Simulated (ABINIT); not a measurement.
GaN (P6_3mc), treated twice.

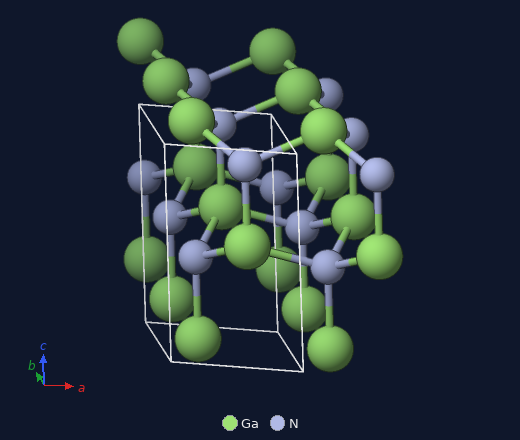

The structure (gallium green, nitrogen light blue). 2×3×1 cells are drawn. Some periodic images of atoms are drawn too.

The database entry behind the starting cell differs from later determinations by our own check (about 0.3 % short, ideal inner coordinate), so it need not match the best structure at ambient conditions.

Symmetry: P6_3mc, No. 186, hexagonal system. Conventional cell: a = 3.180 Å, b = 3.180 Å, c = 5.166 Å, α = 90.00°, β = 90.00°, γ = 120.00°. Ga has 4 N at 1.94 to 1.95 Å nearest. Nearest to N lie 4 Ga at 1.94 to 1.95 Å. Farther neighbours and most contacts between anions are not listed.

```xyz
4
Lattice="3.1800 0.0000 0.0000 -1.5900 2.7540 0.0000 0.0000 0.0000 5.1660" Properties=species:S:1:pos:R:3 pbc="T T T"
Ga    0.0000    1.8360    0.0000
Ga    1.5900    0.9180    2.5830
N     0.0000    1.8360    1.9373
N     1.5900    0.9180    4.5203
```

The cell and positions come from the Crystallography Open Database and are kept as given unless a step says otherwise.

The first (ABINIT, G0W0 on PBE, norm-conserving files, 6×6×4 mesh, 81 bands, screening to 130.6 eV, Godby-Needs plasmon pole) moved the gap on the mesh from 1.99 eV to 2.83 eV.

Q: What gap does the second give (ABINIT, evGW on PBE, norm-conserving files, 6×6×4 mesh, 81 bands, screening to 130.6 eV, Godby-Needs plasmon pole, carried to self-consistency)?

3.25 eV, that is +0.42 eV from the first. Updating W too weakens the screening and widens the gap further.

In the updated screening the q = 0 part is built from Kohn-Sham bands under a rigid shift, the other q from the quasiparticle levels.

The many-body steps are scalar-relativistic: spin-orbit coupling is not in them.

Measured cost of this study's runs, whether or not they are used above (ABINIT, PBE, GaN, 4 atoms, k-mesh 6×6×4, cutoff 45 Ha), all on 4 MPI ranks of Arm Neoverse V1, shared host:

| run | bands | screening cutoff | frequencies | runs | wall time |
| --- | --- | --- | --- | --- | --- |
| SCF | – | – | – | 1 | 38 s |
| states at fixed density | 89 | – | – | 1 | 53 s |
| screening | 81 | 4.8 Ha | plasmon pole | 1 | 3.8 min |
| G0W0 self-energy | 81 | 4.8 Ha | plasmon pole | 1 | 6 s |
| screening, one cycle | 81 | 4.8 Ha | plasmon pole | 6 | 21 s to 3.8 min each |
| evGW self-energy, one cycle | 81 | 4.8 Ha | plasmon pole | 3 | 14 min each |

Each time is that of one step. Some steps read the files of earlier runs, which need not all be listed here.

[Paths, hosts, dates, memory and timing lines, banners, echoed tables and standing remarks are left out of the program output.]

[Logs are printed without paths, hosts, clocks, repeated set-up lines and the standing remarks that a program may print on its own settings, such as how far it seeks lower states.]

[Runs of the session that timed out or met a known fault of the program may be left out.]

[Hosts, paths, dates, database ids (printed as entryN), source tags and the programs' standing remarks are cut or masked in the printed files.]

[G0W0 gaps are taken among the corrected bands and points alone; a level outside them can change the order at an edge.]

[Where the unnamed code stands beside ABINIT at settings called matched, ABINIT's density can come from a denser mesh and the files from another edition; pairs whose starting gaps differed by over 0.03 eV were left out, so agreement reads better than it is.]
